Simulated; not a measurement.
CH5FNSi: molecular dynamics (part 1 of 2)

System: CH5FNSi, multiplicity 2, SMILES C[SiH]([NH])F.
Method: UKS PBE-d3bjatm/def2-SVP.

The geometry comes from this level: PBE0-D4/def2-TZVP.

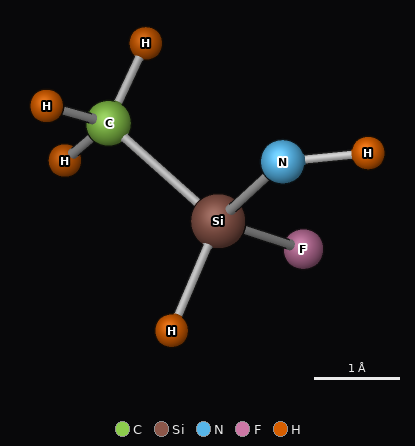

*The input geometry (ball-and-stick view, seen at a tilt).*

Input file
```yaml
crystal:
  periodic: [false, false, false]
  atoms:
    - {symbol: C, position_ang: [-0.394081, 1.112026, -0.371788]}
    - {symbol: Si, position_ang: [-0.145814, -0.646657, 0.154161]}
    - {symbol: N, position_ang: [1.352949, -0.771582, 1.010697]}
    - {symbol: F, position_ang: [-0.231671, -1.584617, -1.146396]}
    - {symbol: H, position_ang: [0.400013, 1.432152, -1.049858]}
    - {symbol: H, position_ang: [-0.390539, 1.771121, 0.498684]}
    - {symbol: H, position_ang: [-1.351504, 1.218458, -0.887213]}
    - {symbol: H, position_ang: [-1.187652, -1.126366, 1.097249]}
    - {symbol: H, position_ang: [2.036999, -1.450935, 0.677463]}
basis:
  gaussian: {orbitals: def2-SVP}
magnetization: {spin_polarized: true, initial_magnetization: 1}
hamiltonian: {xc: {name: PBE}, dispersion: d3bjatm}
md: {timestep: 0.5 fs, n_steps: 50, ensemble: nvt_nose_hoover, temperature: 1500, initial_velocities: maxwell_boltzmann, seed: 774}
```

Run as:
```bash
dft run in.yaml --threads 4 --pin off --events-out ev --progress --plain --max-ram 10444MiB
```

What the program printed
```
Functional definition: PBE
  name "PBE"
  cite "Perdew, Burke & Ernzerhof, Phys. Rev. Lett. 77, 3865 (1996) doi:10.1103/PhysRevLett.77.3865"
  parent pbe
  parameter kappa = 0.804
  parameter beta = 0.06672455060314922
  exchange = pbe_x(kappa = kappa, mu = beta*pi^2/3)
  correlation = pbe_c(beta = beta)
964 factors; their error is unknown
mean field evaluation 1: about -13176.1079 eV, gradient 4.9e1 eV
mean field evaluation 2: about -13157.5942 eV, gradient 7.6e1 eV
mean field evaluation 4: about -13186.4318 eV, gradient 8.1e0 eV
mean field evaluation 8: about -13186.7459 eV, gradient 5.6e-2 eV
mean field evaluation 16: about -13186.6847 eV, gradient 7.8e-5 eV
mean field -13186.68472997 eV, -484.6017255704 hartree, gradient 7.8e-5 eV, S^2 0.752692; 3 other end points of the search recorded, 0 dependent functions left out
the calculation of the forces begins
reference -13186.68476281 eV, -484.6017267772 hartree; 21, 20 occupied and 64, 65 virtual orbitals, 964 factors
md step     0: t =     0.00 fs  T =  1500.0 K  F+E_penalty+E_count = -13186.84221053 eV  E_kin = 1.357230 eV  conserved = -13185.48498054 eV  (59 SCF iters)
these checks for a lower state are left out or cut short: starts, cluster_reference, orbital_swaps, neighbouring_geometries, increment
964 factors; their error is unknown
mean field evaluation 32: about -13186.6922 eV, gradient 1.9e-5 eV
mean field -13186.69222852 eV, -484.6020011371 hartree, gradient 1.9e-5 eV, S^2 0.752710; 0 other end points of the search recorded, 0 dependent functions left out
the calculation of the forces begins
reference -13186.69226135 eV, -484.6020023435 hartree; 21, 20 occupied and 64, 65 virtual orbitals, 964 factors
md step     1: t =     0.50 fs  T =  1508.3 K  F+E_penalty+E_count = -13186.84951852 eV  E_kin = 1.364737 eV  conserved = -13185.48478122 eV  (34 SCF iters)
[... from here on the SCF iterations and repeated set-up lines of each step are left out, up to the last step ...]
md step     2: t =     1.00 fs  T =  1467.6 K  F+E_penalty+E_count = -13186.81188213 eV  E_kin = 1.327943 eV  conserved = -13185.48393941 eV  (34 SCF iters)
md step     3: t =     1.50 fs  T =  1390.8 K  F+E_penalty+E_count = -13186.74134979 eV  E_kin = 1.258448 eV  conserved = -13185.48290259 eV  (34 SCF iters)
md step     4: t =     2.00 fs  T =  1295.0 K  F+E_penalty+E_count = -13186.65370393 eV  E_kin = 1.171733 eV  conserved = -13185.48197845 eV  (34 SCF iters)
md step     5: t =     2.50 fs  T =  1196.1 K  F+E_penalty+E_count = -13186.56357060 eV  E_kin = 1.082298 eV  conserved = -13185.48129304 eV  (34 SCF iters)
md step     6: t =     3.00 fs  T =  1106.6 K  F+E_penalty+E_count = -13186.48213628 eV  E_kin = 1.001316 eV  conserved = -13185.48086336 eV  (34 SCF iters)
md step     7: t =     3.50 fs  T =  1034.4 K  F+E_penalty+E_count = -13186.41658047 eV  E_kin = 0.935979 eV  conserved = -13185.48067796 eV  (34 SCF iters)
md step     8: t =     4.00 fs  T =   983.0 K  F+E_penalty+E_count = -13186.37008423 eV  E_kin = 0.889470 eV  conserved = -13185.48073593 eV  (34 SCF iters)
md step     9: t =     4.50 fs  T =   951.5 K  F+E_penalty+E_count = -13186.34183148 eV  E_kin = 0.860975 eV  conserved = -13185.48103777 eV  (33 SCF iters)
md step    10: t =     5.00 fs  T =   934.8 K  F+E_penalty+E_count = -13186.32710593 eV  E_kin = 0.845814 eV  conserved = -13185.48154653 eV  (33 SCF iters)
md step    11: t =     5.50 fs  T =   924.2 K  F+E_penalty+E_count = -13186.31803638 eV  E_kin = 0.836236 eV  conserved = -13185.48214218 eV  (33 SCF iters)
md step    12: t =     6.00 fs  T =   910.1 K  F+E_penalty+E_count = -13186.30562744 eV  E_kin = 0.823470 eV  conserved = -13185.48260180 eV  (33 SCF iters)
md step    13: t =     6.50 fs  T =   885.4 K  F+E_penalty+E_count = -13186.28324959 eV  E_kin = 0.801150 eV  conserved = -13185.48266111 eV  (34 SCF iters)
md step    14: t =     7.00 fs  T =   849.9 K  F+E_penalty+E_count = -13186.25053402 eV  E_kin = 0.769041 eV  conserved = -13185.48218308 eV  (33 SCF iters)
md step    15: t =     7.50 fs  T =   811.9 K  F+E_penalty+E_count = -13186.21511626 eV  E_kin = 0.734594 eV  conserved = -13185.48135158 eV  (33 SCF iters)
md step    16: t =     8.00 fs  T =   784.6 K  F+E_penalty+E_count = -13186.18963057 eV  E_kin = 0.709965 eV  conserved = -13185.48064579 eV  (32 SCF iters)
md step    17: t =     8.50 fs  T =   779.4 K  F+E_penalty+E_count = -13186.18455766 eV  E_kin = 0.705194 eV  conserved = -13185.48050834 eV  (34 SCF iters)
md step    18: t =     9.00 fs  T =   798.0 K  F+E_penalty+E_count = -13186.20175873 eV  E_kin = 0.722084 eV  conserved = -13185.48100283 eV  (33 SCF iters)
md step    19: t =     9.50 fs  T =   832.5 K  F+E_penalty+E_count = -13186.23351671 eV  E_kin = 0.753224 eV  conserved = -13185.48182704 eV  (33 SCF iters)
md step    20: t =    10.00 fs  T =   868.9 K  F+E_penalty+E_count = -13186.26701309 eV  E_kin = 0.786197 eV  conserved = -13185.48258386 eV  (33 SCF iters)
md step    21: t =    10.50 fs  T =   894.5 K  F+E_penalty+E_count = -13186.29036615 eV  E_kin = 0.809383 eV  conserved = -13185.48300878 eV  (33 SCF iters)
md step    22: t =    11.00 fs  T =   901.8 K  F+E_penalty+E_count = -13186.29674976 eV  E_kin = 0.816011 eV  conserved = -13185.48304476 eV  (33 SCF iters)
md step    23: t =    11.50 fs  T =   889.9 K  F+E_penalty+E_count = -13186.28535446 eV  E_kin = 0.805155 eV  conserved = -13185.48280046 eV  (33 SCF iters)
md step    24: t =    12.00 fs  T =   862.3 K  F+E_penalty+E_count = -13186.25978970 eV  E_kin = 0.780247 eV  conserved = -13185.48244877 eV  (33 SCF iters)
md step    25: t =    12.50 fs  T =   825.1 K  F+E_penalty+E_count = -13186.22548312 eV  E_kin = 0.746576 eV  conserved = -13185.48212368 eV  (34 SCF iters)
md step    26: t =    13.00 fs  T =   783.9 K  F+E_penalty+E_count = -13186.18760346 eV  E_kin = 0.709254 eV  conserved = -13185.48187807 eV  (34 SCF iters)
md step    27: t =    13.50 fs  T =   743.0 K  F+E_penalty+E_count = -13186.15015911 eV  E_kin = 0.672294 eV  conserved = -13185.48170688 eV  (35 SCF iters)
md step    28: t =    14.00 fs  T =   705.7 K  F+E_penalty+E_count = -13186.11597606 eV  E_kin = 0.638536 eV  conserved = -13185.48159544 eV  (35 SCF iters)
md step    29: t =    14.50 fs  T =   673.9 K  F+E_penalty+E_count = -13186.08687868 eV  E_kin = 0.609801 eV  conserved = -13185.48154897 eV  (35 SCF iters)
md step    30: t =    15.00 fs  T =   648.6 K  F+E_penalty+E_count = -13186.06366996 eV  E_kin = 0.586884 eV  conserved = -13185.48157612 eV  (35 SCF iters)
md step    31: t =    15.50 fs  T =   629.5 K  F+E_penalty+E_count = -13186.04609855 eV  E_kin = 0.569562 eV  conserved = -13185.48165204 eV  (35 SCF iters)
md step    32: t =    16.00 fs  T =   615.7 K  F+E_penalty+E_count = -13186.03334391 eV  E_kin = 0.557103 eV  conserved = -13185.48168946 eV  (34 SCF iters)
md step    33: t =    16.50 fs  T =   607.4 K  F+E_penalty+E_count = -13186.02537783 eV  E_kin = 0.549606 eV  conserved = -13185.48156516 eV  (34 SCF iters)
md step    34: t =    17.00 fs  T =   607.4 K  F+E_penalty+E_count = -13186.02471088 eV  E_kin = 0.549631 eV  conserved = -13185.48123090 eV  (42 SCF iters)
md step    35: t =    17.50 fs  T =   621.7 K  F+E_penalty+E_count = -13186.03686413 eV  E_kin = 0.562546 eV  conserved = -13185.48084864 eV  (34 SCF iters)
md step    36: t =    18.00 fs  T =   656.4 K  F+E_penalty+E_count = -13186.06773765 eV  E_kin = 0.593909 eV  conserved = -13185.48077109 eV  (34 SCF iters)
md step    37: t =    18.50 fs  T =   712.4 K  F+E_penalty+E_count = -13186.11841623 eV  E_kin = 0.644569 eV  conserved = -13185.48124879 eV  (33 SCF iters)
md step    38: t =    19.00 fs  T =   781.9 K  F+E_penalty+E_count = -13186.18168140 eV  E_kin = 0.707498 eV  conserved = -13185.48210429 eV  (34 SCF iters)
md step    39: t =    19.50 fs  T =   851.4 K  F+E_penalty+E_count = -13186.24468974 eV  E_kin = 0.770393 eV  conserved = -13185.48280250 eV  (33 SCF iters)
md step    40: t =    20.00 fs  T =   909.5 K  F+E_penalty+E_count = -13186.29672417 eV  E_kin = 0.822966 eV  conserved = -13185.48291396 eV  (32 SCF iters)
md step    41: t =    20.50 fs  T =   953.6 K  F+E_penalty+E_count = -13186.33549289 eV  E_kin = 0.862870 eV  conserved = -13185.48248252 eV  (33 SCF iters)
md step    42: t =    21.00 fs  T =   989.6 K  F+E_penalty+E_count = -13186.36672540 eV  E_kin = 0.895401 eV  conserved = -13185.48193529 eV  (32 SCF iters)
md step    43: t =    21.50 fs  T =  1025.5 K  F+E_penalty+E_count = -13186.39819991 eV  E_kin = 0.927931 eV  conserved = -13185.48167510 eV  (33 SCF iters)
md step    44: t =    22.00 fs  T =  1065.8 K  F+E_penalty+E_count = -13186.43387514 eV  E_kin = 0.964332 eV  conserved = -13185.48179062 eV  (33 SCF iters)
md step    45: t =    22.50 fs  T =  1108.9 K  F+E_penalty+E_count = -13186.47232043 eV  E_kin = 1.003339 eV  conserved = -13185.48211882 eV  (33 SCF iters)
md step    46: t =    23.00 fs  T =  1149.8 K  F+E_penalty+E_count = -13186.50878870 eV  E_kin = 1.040383 eV  conserved = -13185.48248104 eV  (32 SCF iters)
md step    47: t =    23.50 fs  T =  1182.6 K  F+E_penalty+E_count = -13186.53778048 eV  E_kin = 1.070049 eV  conserved = -13185.48278961 eV  (32 SCF iters)
md step    48: t =    24.00 fs  T =  1201.9 K  F+E_penalty+E_count = -13186.55445281 eV  E_kin = 1.087518 eV  conserved = -13185.48301042 eV  (33 SCF iters)
md step    49: t =    24.50 fs  T =  1203.8 K  F+E_penalty+E_count = -13186.55524710 eV  E_kin = 1.089241 eV  conserved = -13185.48312012 eV  (32 SCF iters)
these checks for a lower state are left out or cut short: starts, cluster_reference, orbital_swaps, neighbouring_geometries, increment
964 factors; their error is unknown
mean field -13186.38303170 eV, -484.5906383636 hartree, gradient 1.1e-5 eV, S^2 0.752806; 0 other end points of the search recorded, 0 dependent functions left out
the calculation of the forces begins
reference -13186.38306361 eV, -484.5906395363 hartree; 21, 20 occupied and 64, 65 virtual orbitals, 964 factors
964 factors; their error is unknown
mean field evaluation 416: about -13186.3830 eV, gradient 4.8e-4 eV
mean field -13186.38303170 eV, -484.5906383636 hartree, gradient 1.3e-5 eV, S^2 0.752806; 1 other end points of the search recorded, 0 dependent functions left out
the calculation of the forces begins
reference -13186.38306361 eV, -484.5906395363 hartree; 21, 20 occupied and 64, 65 virtual orbitals, 964 factors
md step    50: t =    25.00 fs  T =  1186.3 K  F+E_penalty+E_count = -13186.53831419 eV  E_kin = 1.073360 eV  conserved = -13185.48311099 eV  (30 SCF iters)
```

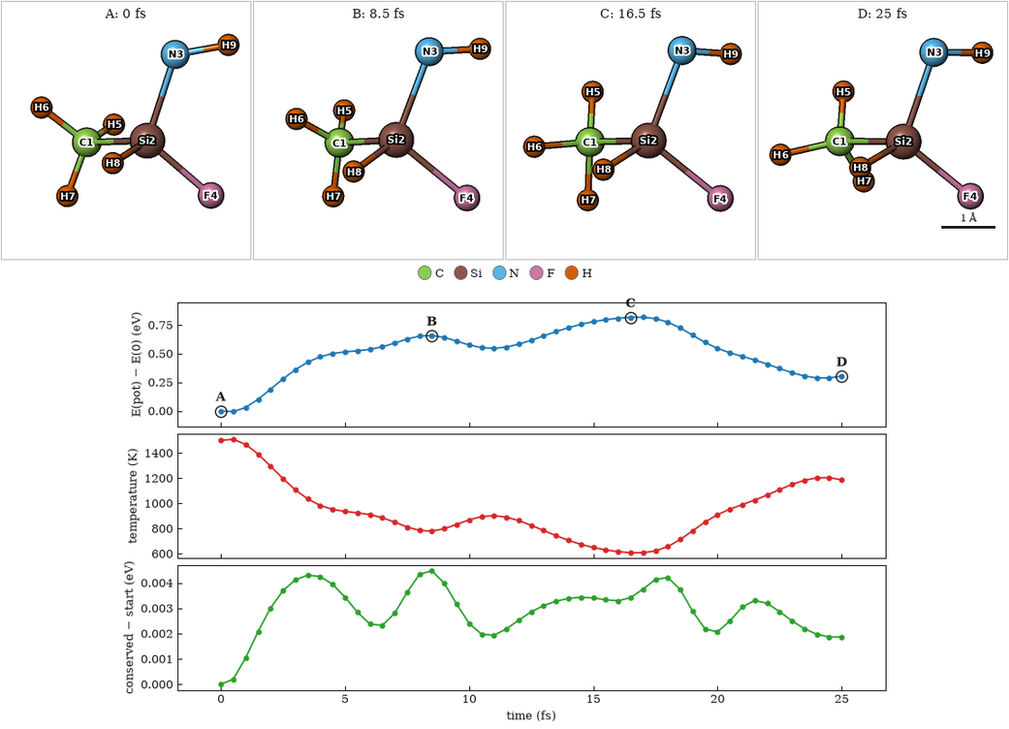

*Frames of the molecular dynamics (ball-and-stick, seen at a tilt) above the curves, on which the letters mark them.*

The trajectory kept here has 51 frames over 25 fs. The temperature starts at 1500 K, ranges from 607 to 1508 K and averages 863 K over the second half. The potential energy ends 0.304 eV above its first value. The conserved quantity stays within 0.0045 eV. After an unweighted best fit of the last frame on the first, the root-mean-square displacement is 0.55 Å.

Run time: the run behind this (9 atoms in its input) needed 47 s of wall time on 4 threads of Arm Neoverse V2. The host was shared, so the time is rough. The program was a development build.
